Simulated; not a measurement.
# KCrO2: parallel and opposed starts

A self-consistent run ends on one state, which hangs on the start. Several orders of KCrO2 are therefore started and their energies compared.

Main program and level: unnamed code; LDA with U = 3.5 eV on Cr d; plane-wave spin-polarised DFT, collinear, default PAW files, self-consistent single point.

## (1) The starting structure

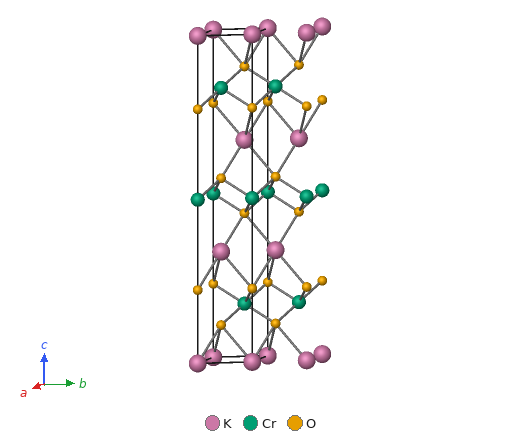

The starting structure, seen slightly off an axis (potassium pink, chromium teal, oxygen orange). 1×2×1 cells are drawn. This picture shows the conventional cell, with its axes. Bonds to atoms that aren't drawn are left out. Some periodic images of atoms are drawn too.

Structure file:

```cif
data_structure
_symmetry_space_group_name_H-M 'R-3m:H'
_symmetry_Int_Tables_number 166
_cell_length_a 3.0443
_cell_length_b 3.0443
_cell_length_c 17.8922
_cell_angle_alpha 90.000
_cell_angle_beta 90.000
_cell_angle_gamma 120.000
_cell_volume 143.60
loop_
_atom_site_label
_atom_site_type_symbol
_atom_site_symmetry_multiplicity
_atom_site_Wyckoff_symbol
_atom_site_fract_x
_atom_site_fract_y
_atom_site_fract_z
_atom_site_occupancy
K1 K 3 a 0.00000 0.00000 0.00000 1
Cr1 Cr 3 b 0.66667 0.33333 0.83333 1
O1 O 6 c 0.33333 0.66667 0.89077 1
```

## (2) Start 1: ferro +

A self-consistent run from these starting moments shows which magnetic state they lead to.

All moments start parallel, the simplest order.

Contents of input.yaml:

```yaml
crystal:
  lattice:
    - [1.522125, 0.8787992785, 5.9640666667]
    - [-1.522125, 0.8787992785, 5.9640666667]
    - [0.0, -1.757598557, 5.9640666667]
  atoms:
    - { symbol: K, position: [0.0, 0.0, 0.0] }
    - { symbol: Cr, position: [0.5, 0.5, 0.5], spin: 3.0 }
    - { symbol: O, position: [0.2241, 0.2241, 0.2241] }
    - { symbol: O, position: [0.7759, 0.7759, 0.7759] }
magnetization:
  spin_polarized: true
kpoints:
  mp_grid: { grid: [10, 10, 10] }
hamiltonian:
  xc: lda
  hubbard: { sites: [{ species: Cr, l: d, u_eff: 3.5 }] }
scf:
  occupations: { method: fermi_dirac, width: 0.1 }
checkpoint:
  write: ground.run
  compress: false
  write_wavefunctions: false
  write_every: 100000
```

Launch:

```
dft run input.yaml --threads 2 --pin off --max-ram 5120MiB --backend cpu --events-out ev --progress --plain --runs-dir out
```

Numbers of over 12 decimals in the logs are rounded to 6 here.

Output:

```text
basis.fft_grid_basis auto: the FFT boxes are laid along the combinations [[1, 0, -1], [0, 1, -1], [0, 0, 1]] of the cell's own vectors, 3.044, 3.044 and 6.218 Å long. The dense box has 24×24×45 points. Along the cell's own vectors, as sized, it would have 45×45×45, 3.52 times as many. Of the 12 symmetry operations that the crystal satisfies within crystal.symmetry.tolerance (time reversal apart; of a slab, those that [...]
K: projections on atomic orbitals take those of the free atom [Ne] 3s2 3p6 4s1, of charge +0.00 (hamiltonian.pseudopotentials.projection_atoms); the dataset's partial waves leave at most 2.3e-7 of an orbital's norm unspanned inside its sphere
Cr: projections on atomic orbitals take those of the free atom [Ne] 3s2 3p6 3d5 4s1, of charge +0.00 (hamiltonian.pseudopotentials.projection_atoms); the dataset's partial waves leave at most 7.0e-7 of an orbital's norm unspanned inside its sphere
O: projections on atomic orbitals take those of the free atom [He] 2s2 2p4, of charge +0.00 (hamiltonian.pseudopotentials.projection_atoms); the dataset's partial waves leave at most 1.9e-8 of an orbital's norm unspanned inside its sphere
Engine: dft, aarch64-unknown-linux-gnu
Pseudopotentials: kind: paw
Pseudopotential: K, paw, valence charge 9, recommended cutoff 420 eV (normal), K.paw
Pseudopotential: Cr, paw, valence charge 14, recommended cutoff 420 eV (normal), Cr.paw
Pseudopotential: O, paw, valence charge 6, recommended cutoff 420 eV (normal), O.paw
Functional definition: SPW92
  exchange = slater_x
  correlation = pw_c
Crystal: 4 atoms, lattice volume = 47.867 Å³
Basis set: ecut = 420 eV, 949 PW (Γ), FFT grids on a1−a3, a2−a3, a3
Bands: 23, of which v1, the nominal top of the filled ones, is band 18 counted from 1 (17 counted from 0)
Symmetry: 12 space group operations
Space group: R-3m (ITA 166), of the structure as read, at distance tolerance 3.6e-5 Å
Magnetic group: BNS 166.97 (UNI 1327), of the structure as read, at distance tolerance 3.6e-5 Å
k-points: 116 of 1000
Non-local potential: K, projectors of the file, l = 0: 3, l = 1: 2, l = 2: 2
Non-local potential: Cr, projectors of the file, l = 0: 3, l = 1: 2, l = 2: 3, l = 3: 1
Non-local potential: O, projectors of the file, l = 0: 2, l = 1: 2, l = 2: 1
PAW form: soft (Blöchl's): semilocal exchange-correlation on the pseudo side does not see the compensation charge
PAW frozen core: K, regenerated for the run's functional, and the local potential with it (the file was generated under x = pbe(κ = 0.804, μ = 0.219515), c = pbe(β = 0.066725))
PAW frozen core: Cr, regenerated for the run's functional, and the local potential with it (the file was generated under x = pbe(κ = 0.804, μ = 0.219515), c = pbe(β = 0.066725))
PAW frozen core: O, regenerated for the run's functional, and the local potential with it (the file was generated under x = pbe(κ = 0.804, μ = 0.219515), c = pbe(β = 0.066725))
PAW one-centre angular grid: K, 110 points (default); XC on 64 Gauss nodes
PAW one-centre angular grid: Cr, 590 points (default); XC on 64 Gauss nodes
PAW one-centre angular grid: O, 110 points (default); XC on 64 Gauss nodes
Initial density: superposition of atomic densities (chi_scale 0.1, normalization cell, long waves kept (reshape's long-wave potential 0.20 eV rms))
Starting moments: Σ|m| = 3 μB on 1 of 4 sites
Initial wavefunctions: pseudopotential atomic-orbital guess
Functional: x = slater, c = lda
SCF iter   1: F=—  HF=-5930.878298 eV  |F-HF|=—  |Δ(HF+E_count)|=         —  Δρ=9.54e-2 (↑9.54e-2 ↓4.32e-2)  dr2=1.98e1  dr2_m=7.04e-1  M=2.277 μB ∫|m|=2.843 μB  β_m=0.30  ethr=3.10e-3  ⟨swp⟩=6.6  Hψ=25554  notcnv=0
preconditioner: auto → Kerker (q_TF=auto, 2.590 Å⁻¹)  [metal: Δε(μ)=0.006 eV  Ē_g=12.441 eV  σ=0.100 eV  W_gap=0.02  n_scr=16 (ndim 8)  ℏωp=26.8 eV  f_vac=0.000  D(μ)=4.08/eV (n_scr^D=42)]
spin=Collinear: Kerker preconditioning applied to the charge; magnetization (m = ρ↑ − ρ↓) channel mixes plain (no charge-response kernel on spin).
SCF iter   2: F=—  HF=-5930.129124 eV  |F-HF|=—  |Δ(HF+E_count)|=   7.49e-1  Δρ=3.54e-2 (↑3.54e-2 ↓2.76e-2)  dr2=2.96e0  dr2_m=1.55e-1  M=2.992 μB ∫|m|=3.331 μB  β_m=1.00  ethr=3.10e-3  ⟨swp⟩=2.2  Hψ=12167  notcnv=0  defer=120
preconditioner: auto → none  [insulator: Δε(μ)=0.528 eV  Ē_g=12.290 eV  σ=0.100 eV  W_gap=0.69  n_scr=16 (ndim 8)  ℏωp=26.8 eV  f_vac=0.000  D(μ)=0.08/eV (n_scr^D=0)  ε∞_Penn≈5.8]
SCF iter   3: F=—  HF=-5929.911970 eV  |F-HF|=—  |Δ(HF+E_count)|=   2.17e-1  Δρ=1.74e-2 (↑1.74e-2 ↓1.44e-2)  dr2=1.07e0  dr2_m=3.75e-3  M=3.000 μB ∫|m|=3.324 μB  β_m=0.30  ethr=3.10e-3  ⟨swp⟩=2.9  Hψ=11726  notcnv=0  defer=115
SCF iter   4: F=—  HF=-5929.904408 eV  |F-HF|=—  |Δ(HF+E_count)|=   7.56e-3  Δρ=7.45e-3 (↑7.45e-3 ↓7.33e-3)  dr2=2.86e-1  dr2_m=8.65e-4  M=3.000 μB ∫|m|=3.331 μB  β_m=1.00  ethr=3.07e-3  ⟨swp⟩=2.5  Hψ=7501  notcnv=0  defer=109
SCF iter   5: F=—  HF=-5929.904880 eV  |F-HF|=—  |Δ(HF+E_count)|=   4.72e-4  Δρ=3.67e-3 (↑3.58e-3 ↓3.67e-3)  dr2=2.69e-2  dr2_m=1.15e-4  M=3.000 μB ∫|m|=3.327 μB  β_m=1.00  ethr=8.18e-4  ⟨swp⟩=2.9  Hψ=9264  notcnv=0  defer=109
SCF iter   6: F=—  HF=-5929.948323 eV  |F-HF|=—  |Δ(HF+E_count)|=   4.34e-2  Δρ=5.23e-3 (↑5.23e-3 ↓3.41e-3)  dr2=3.00e-2  dr2_m=6.43e-4  M=3.000 μB ∫|m|=3.301 μB  β_m=0.30  ethr=7.70e-5  ⟨swp⟩=2.3  Hψ=9671  notcnv=0  defer=104
SCF iter   7: F=—  HF=-5929.966614 eV  |F-HF|=—  |Δ(HF+E_count)|=   1.83e-2  Δρ=1.13e-3 (↑1.13e-3 ↓9.47e-4)  dr2=7.39e-4  dr2_m=2.57e-4  M=3.000 μB ∫|m|=3.294 μB  β_m=1.00  ethr=7.70e-5  ⟨swp⟩=2.0  Hψ=8085  notcnv=0  defer=104
SCF iter   8: F=—  HF=-5929.979144 eV  |F-HF|=—  |Δ(HF+E_count)|=   1.25e-2  Δρ=7.48e-4 (↑2.99e-4 ↓7.48e-4)  dr2=1.24e-4  dr2_m=9.67e-5  M=3.000 μB ∫|m|=3.279 μB  β_m=0.30  ethr=2.11e-6  ⟨swp⟩=2.0  Hψ=9110  notcnv=0  defer=104
SCF iter   9: F=—  HF=-5929.985526 eV  |F-HF|=—  |Δ(HF+E_count)|=   6.38e-3  Δρ=8.86e-4 (↑8.86e-4 ↓5.53e-4)  dr2=8.17e-5  dr2_m=2.21e-4  M=3.000 μB ∫|m|=3.269 μB  β_m=0.30  ethr=3.54e-7  ⟨swp⟩=2.1  Hψ=8518  notcnv=0  defer=104
SCF iter  10: F=—  HF=-5929.989023 eV  |F-HF|=—  |Δ(HF+E_count)|=   3.50e-3  Δρ=7.87e-4 (↑6.34e-4 ↓7.87e-4)  dr2=2.22e-5  dr2_m=2.19e-4  M=3.000 μB ∫|m|=3.262 μB  β_m=0.30  ethr=2.33e-7  ⟨swp⟩=2.0  Hψ=9383  notcnv=0  defer=105
[...]
SCF iter  12: F=—  HF=-5929.992034 eV  |F-HF|=—  |Δ(HF+E_count)|=   1.09e-3  Δρ=8.57e-4 (↑8.57e-4 ↓5.86e-4)  dr2=4.16e-5  dr2_m=2.28e-4  M=3.000 μB ∫|m|=3.249 μB  β_m=0.30  ethr=9.01e-9  ⟨swp⟩=2.0  Hψ=9328  notcnv=0  defer=105
SCF iter  13: F=—  HF=-5929.992661 eV  |F-HF|=—  |Δ(HF+E_count)|=   6.26e-4  Δρ=7.89e-4 (↑7.89e-4 ↓5.32e-4)  dr2=3.69e-5  dr2_m=1.91e-4  M=3.000 μB ∫|m|=3.245 μB  β_m=0.30  ethr=9.01e-9  ⟨swp⟩=2.0  Hψ=9073  notcnv=0  defer=105
SCF iter  14: F=—  HF=-5929.993085 eV  |F-HF|=—  |Δ(HF+E_count)|=   4.25e-4  Δρ=1.05e-3 (↑1.05e-3 ↓2.58e-4)  dr2=3.55e-4  dr2_m=1.85e-4  M=3.000 μB ∫|m|=3.240 μB  β_m=0.30  ethr=9.01e-9  ⟨swp⟩=2.5  Hψ=9568  notcnv=0  defer=105
SCF iter  15: F=—  HF=-5929.993275 eV  |F-HF|=—  |Δ(HF+E_count)|=   1.90e-4  Δρ=8.31e-4 (↑8.31e-4 ↓2.64e-4)  dr2=1.84e-4  dr2_m=1.30e-4  M=3.000 μB ∫|m|=3.237 μB  β_m=0.30  ethr=9.01e-9  ⟨swp⟩=2.0  Hψ=9291  notcnv=0  defer=105
Mixer restart at iter 15: flushing history
spin-set hold released at iteration 15 (site moments' squared step at or under half its running peak, from the soft ceiling on): the magnetisation degrees of freedom join the quasi-Newton model from the next iteration; the mixer history was flushed
SCF iter  16: F=—  HF=-5929.993375 eV  |F-HF|=—  |Δ(HF+E_count)|=   1.00e-4  Δρ=5.19e-4 (↑2.90e-4 ↓5.19e-4)  dr2=3.02e-5  dr2_m=6.93e-5  M=3.000 μB ∫|m|=3.236 μB  β_m=0.37  ethr=9.01e-9  ⟨swp⟩=3.0  Hψ=10706  notcnv=0  defer=105
SCF iter  17: F=—  HF=-5929.993461 eV  |F-HF|=—  |Δ(HF+E_count)|=   8.56e-5  Δρ=5.27e-4 (↑5.27e-4 ↓2.35e-4)  dr2=4.64e-5  dr2_m=6.35e-5  M=3.000 μB ∫|m|=3.232 μB  β_m=0.29  ethr=9.01e-9  ⟨swp⟩=2.5  Hψ=9712  notcnv=0  defer=104
SCF iter  18: F=—  HF=-5929.993531 eV  |F-HF|=—  |Δ(HF+E_count)|=   7.00e-5  Δρ=2.41e-4 (↑2.12e-4 ↓2.41e-4)  dr2=8.01e-7  dr2_m=2.23e-5  M=3.000 μB ∫|m|=3.229 μB  β_m=0.65  ethr=9.01e-9  ⟨swp⟩=2.4  Hψ=9444  notcnv=0  defer=104
SCF iter  19: F=—  HF=-5929.993565 eV  |F-HF|=—  |Δ(HF+E_count)|=   3.37e-5  Δρ=5.50e-5 (↑5.50e-5 ↓3.05e-5)  dr2=3.97e-6  dr2_m=7.77e-8  M=3.000 μB ∫|m|=3.224 μB  β_m=0.54  ethr=2.29e-9  ⟨swp⟩=3.0  Hψ=10613  notcnv=0  defer=104
SCF iter  20: F=-5929.993563 eV  HF=-5929.993563 eV  |F-HF|=5.46e-11  |Δ(HF+E_count)|=   1.08e-6  Δρ=6.80e-6 (↑4.28e-6 ↓6.80e-6)  dr2=1.07e-8  dr2_m=1.18e-8  M=3.000 μB ∫|m|=3.224 μB  ethr=2.86e-10  ⟨swp⟩=1.1  Hψ=15058  notcnv=0
SCF 1 converged in 20 iterations: F = -5929.993563 eV  dr2 = 1.07e-8
  greatest PAW one-centre occupation: 1.000 electrons in one spin orbital (limit 2), on the Cr atom at site 1 (counted from 0), in its partial waves of l = 0
SCF converged after 20 iterations
Magnetization: 3.0000 μB (19.0000 up, 16.0000 down)
Absolute magnetization: 3.2249 μB (∫|ρ↑−ρ↓|, with the PAW one-centre terms)
Spin contamination: 0.0426 ħ² per cell (⟨S²⟩ above its minimum at these occupations)
Per-site moments (μB) at R_I (Å): [(0.000529674, 1.084250), (2.528237, 0.839833), (-0.039487, 0.839833), (-0.039487, 0.839833)]
Free energy (F): -5929.993563 eV
Harris-Foulkes:  -5929.993563 eV  (|F-HF|=5.46e-11)
Internal energy: -5929.993563 eV  (E = F + TS)
E sigma→0 (E₀):  -5929.993563 eV
Entropy (-TS):   -0.000001 eV (-0.000 meV/atom)
Fermi energy:    11.193918 eV
--- Per-component energies (eV) ---
  E_band       = -293.472079
  E_kinetic    = 943.454450
  E_local      = -3027.129540  (includes V_loc(G=0)·N_el)
  E_nonlocal   = 199.787134
  E_hartree    = 1232.306793
  E_xc         = -416.683009
  E_vxc        = -527.969166  (∫ρ·V_xc dr)
  E_hubbard    = 1.865272  (on-site DFT+U / exact-exchange correction)
  E_vhub       = -3.930620  (the Hubbard potential's part of the band-sum identity)
  E_paw        = -2177.585859  (= ΣΔE_a)
  E_vpaw       = -342.305572  (= ΣTr[D̂ρ^β])
  E_aug_tail   = 0.005105  (compensation charges beyond the density's cutoff)
  E_ewald      = -2686.830376
  E_core_change = 0.816468  (= ΣΔE_core)
  E_smearing   = -0.000001  (= −TS)
  E_closure    = 0.000000  (closes the sum)
  Σ components = -5929.993563   (vs F -5929.993563, Δ=0.00e0)
Occupation matrices written to <dir>
```

Elapsed: 11 s, on 2 threads of Arm Neoverse V2, shared host; peak memory 0.5 GiB; 21 s of CPU time.

Site moment by atom:

```csv
atom,site moment (μB)
K1,0.00
Cr2,2.53
O3,-0.04
O4,-0.04
```

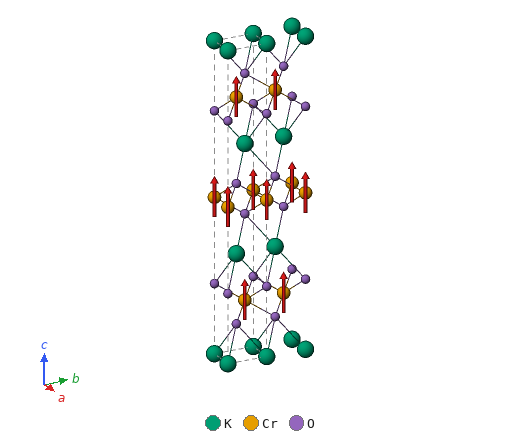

Site moment as arrows, the longest 2.53 μB. Up and down stand for the sign. Arrows give size and sign along the axis of quantisation, drawn up and down the page. Bonds to atoms that aren't drawn are left out. 1×2×1 conventional cells are drawn. Some periodic images of atoms are drawn too.

The run ends ferromagnetic, with moments up to 2.53 μB.

## (3) Start 2: antiferro q=(0,1/2,1/2) +−

Wavevectors q are in fractions of the reciprocal vectors of the first cell as typed.

Opposed moments come next; the k mesh has the same density, so that energies compare.

To compare like with like, the orbital state of the lowest run so far is carried over.

This order needs a doubled cell of 8 atoms.

Contents of input.yaml:

```yaml
crystal:
  lattice:
    - [1.522125, 0.8787992785, 5.9640666667]
    - [-3.04425, 1.757598557, 11.9281333334]
    - [-1.522125, -0.8787992785, 11.9281333334]
  atoms:
    - { symbol: K, position: [0.0, 0.0, 0.0] }
    - { symbol: K, position: [0.0, 0.5, 0.0] }
    - { symbol: Cr, position: [0.5, 0.0, 0.5], spin: 3.0 }
    - { symbol: Cr, position: [0.5, 0.5, 0.5], spin: -3.0 }
    - { symbol: O, position: [0.2241, 0.0, 0.2241] }
    - { symbol: O, position: [0.2241, 0.5, 0.2241] }
    - { symbol: O, position: [0.7759, 0.0, 0.7759] }
    - { symbol: O, position: [0.7759, 0.5, 0.7759] }
magnetization:
  spin_polarized: true
kpoints:
  mp_grid: { grid: [10, 5, 10] }
hamiltonian:
  xc: lda
  hubbard:
    occupation_matrices:
      a1_more:
        matrix:
          - [0.9895, 0.0, 0.0, 0.0, 0.0]
          - [0.0, 0.6065, 0.0, 0.0, 0.3097]
          - [0.0, 0.0, 0.6065, 0.3097, 0.0]
          - [0.0, 0.0, 0.3097, 0.739, 0.0]
          - [0.0, 0.3097, 0.0, 0.0, 0.739]
      a1_less:
        matrix:
          - [0.0797, 0.0, 0.0, 0.0, 0.0]
          - [0.0, 0.1654, 0.0, 0.0, -0.0697]
          - [0.0, 0.0, 0.1654, -0.0697, 0.0]
          - [0.0, 0.0, -0.0697, 0.1436, 0.0]
          - [0.0, -0.0697, 0.0, 0.0, 0.1436]
    sites:
      - { site: 2, l: d, u_eff: 3.5, starting_ns: [{ spin: up, occupation_matrix: a1_more }, { spin: down, occupation_matrix: a1_less }] }
      - { site: 3, l: d, u_eff: 3.5, starting_ns: [{ spin: up, occupation_matrix: a1_less }, { spin: down, occupation_matrix: a1_more }] }
scf:
  occupations: { method: fermi_dirac, width: 0.1 }
  lower_state_search: "off"
checkpoint:
  write: ground.run
  compress: false
  write_wavefunctions: false
  write_every: 100000
```

Output:

```text
[...]
Crystal: 8 atoms, lattice volume = 95.733 Å³
Basis set: ecut = 420 eV, 1893 PW (Γ), FFT grids on a1, a2−a3, −2a1+a3
Bands: 46, of which v1, the nominal top of the filled ones, is band 35 counted from 1 (34 counted from 0)
Symmetry: 4 space group operations
[...]
k-points: 156 of 500
[...]
Starting moments: Σ|m| = 6 μB on 2 of 8 sites
Starting magnetic order: antiferromagnet; a translation exchanges its spin sublattices: spin-degenerate at every k-point
[...]
SCF iter   1: F=—  HF=-11863.673025 eV  |F-HF|=—  |Δ(HF+E_count)|=         —  Δρ=6.55e-2 (↑6.55e-2 ↓6.55e-2)  dr2=2.73e1  dr2_m=1.11e0  M=0.000 μB ∫|m|=5.602 μB  β_m=0.30  ethr=3.10e-3  ⟨swp⟩=9.4  Hψ=32829  notcnv=0  defer=65
[...]
SCF iter   2: F=—  HF=-11861.736975 eV  |F-HF|=—  |Δ(HF+E_count)|=    1.94e0  Δρ=3.37e-2 (↑3.37e-2 ↓3.37e-2)  dr2=8.61e0  dr2_m=2.93e-1  M=0.000 μB ∫|m|=6.107 μB  β_m=1.00  ethr=3.10e-3  ⟨swp⟩=3.1  Hψ=14956  notcnv=0  defer=331
[...]
spin=Collinear: Resta preconditioning applied to the charge; magnetization (m = ρ↑ − ρ↓) channel mixes plain (no charge-response kernel on spin).
SCF iter   3: F=—  HF=-11860.681107 eV  |F-HF|=—  |Δ(HF+E_count)|=    1.06e0  Δρ=1.33e-2 (↑1.33e-2 ↓1.33e-2)  dr2=2.56e0  dr2_m=1.30e-2  M=0.000 μB ∫|m|=6.273 μB  β_m=1.00  ethr=3.10e-3  ⟨swp⟩=3.7  Hψ=13389  notcnv=0  defer=324
[...]
SCF iter   6: F=—  HF=-11859.951869 eV  |F-HF|=—  |Δ(HF+E_count)|=   1.37e-2  Δρ=1.77e-3 (↑1.77e-3 ↓1.77e-3)  dr2=2.39e-2  dr2_m=4.38e-4  M=0.000 μB ∫|m|=6.347 μB  β_m=0.30  ethr=1.66e-4  ⟨swp⟩=2.1  Hψ=12518  notcnv=0  defer=339
[...]
spin-set hold released at iteration 6 (site moments contracting): the magnetisation degrees of freedom join the quasi-Newton model from the next iteration; the mixer history was flushed
SCF iter   7: F=—  HF=-11859.958741 eV  |F-HF|=—  |Δ(HF+E_count)|=   6.87e-3  Δρ=1.12e-3 (↑1.12e-3 ↓1.12e-3)  dr2=1.28e-2  dr2_m=7.88e-5  M=0.000 μB ∫|m|=6.350 μB  β_m=0.60  ethr=3.42e-5  ⟨swp⟩=2.0  Hψ=7857  notcnv=0  defer=337
[...]
SCF iter  13: F=-11859.965347 eV  HF=-11859.965347 eV  |F-HF|=1.38e-8  |Δ(HF+E_count)|=   3.61e-9  Δρ=2.39e-6 (↑2.39e-6 ↓2.39e-6)  dr2=1.86e-8  dr2_m=3.00e-10  M=0.000 μB ∫|m|=6.339 μB  ethr=1.32e-10  ⟨swp⟩=1.0  Hψ=19942  notcnv=0
SCF 1 converged in 13 iterations: F = -11859.965347 eV  dr2 = 1.86e-8
[...]
SCF converged after 13 iterations
Magnetization: 0.0000 μB (35.0000 up, 35.0000 down)
Absolute magnetization: 6.3575 μB (∫|ρ↑−ρ↓|, with the PAW one-centre terms)
[...]
Per-site moments (μB) at R_I (Å): [(-0.0025496, 1.084250), (0.0025496, 1.084250), (2.486551, 0.839833), (-2.486551, 0.839833), (0.00966061, 0.839833), (-0.00966061, 0.839833), (0.00966061, 0.839833), (-0.00966061, 0.839833)]
Free energy (F): -11859.965347 eV
[...]
Internal energy: -11859.965347 eV  (E = F + TS)
E sigma→0 (E₀):  -11859.965347 eV
Entropy (-TS):   -0.000001 eV (-0.000 meV/atom)
Fermi energy:    11.092366 eV
[...]
--- Specified on-site occupations, and those of the state reported ---
  electrons in the specified blocks: 8.7564 specified, 8.7572 found
  site 2 (l=d) ↑: largest change of an orbital's occupation 0.0249; electrons 3.6805 specified, 3.6572 found; spectral distance 0.0184
  site 3 (l=d) ↓: largest change of an orbital's occupation 0.0249; electrons 3.6805 specified, 3.6572 found; spectral distance 0.0184
[...]
Occupation matrices written to <dir>
```

The job ended after 27 s (2 threads; peak memory 1.2 GiB).

Site moment by atom:

```csv
atom,site moment (μB)
K1,0.00
K2,0.00
Cr3,2.49
Cr4,-2.49
O5,0.01
O6,-0.01
O7,0.01
O8,-0.01
```

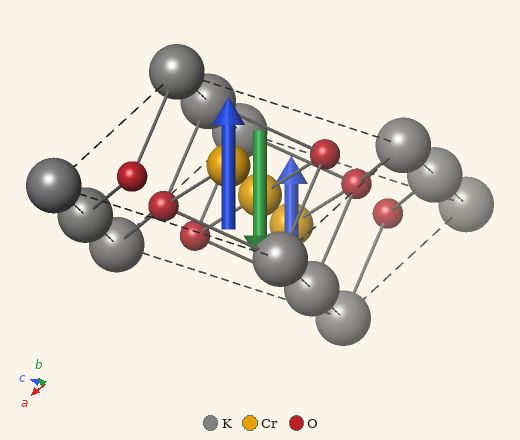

Site moment as arrows, the longest 2.49 μB. Up and down stand for the sign. Arrows give size and sign along the axis of quantisation, drawn up and down the page. The two directions have two colours. Bonds to atoms that aren't drawn are left out. Some periodic images of atoms are drawn too.

The run ends antiferromagnetic, with moments up to 2.49 μB, 2.72 meV an atom above the first run in free energy.

(Continued in part 2 of 2.)

[Logs and program files are shortened in this print: banners, set-up blocks, solver, clock and traceback lines can be left out without a mark of their own.]

[Logs are printed without paths, hosts, clocks, repeated set-up lines and the standing remarks that a program may print on its own settings, such as how far it seeks lower states.]

[Hosts, paths, dates, database ids (printed as entryN), source tags and the programs' standing remarks are cut or masked in the printed files.]

[Where a cell is said to come from a database of computed structures, the database is the Materials Project.]
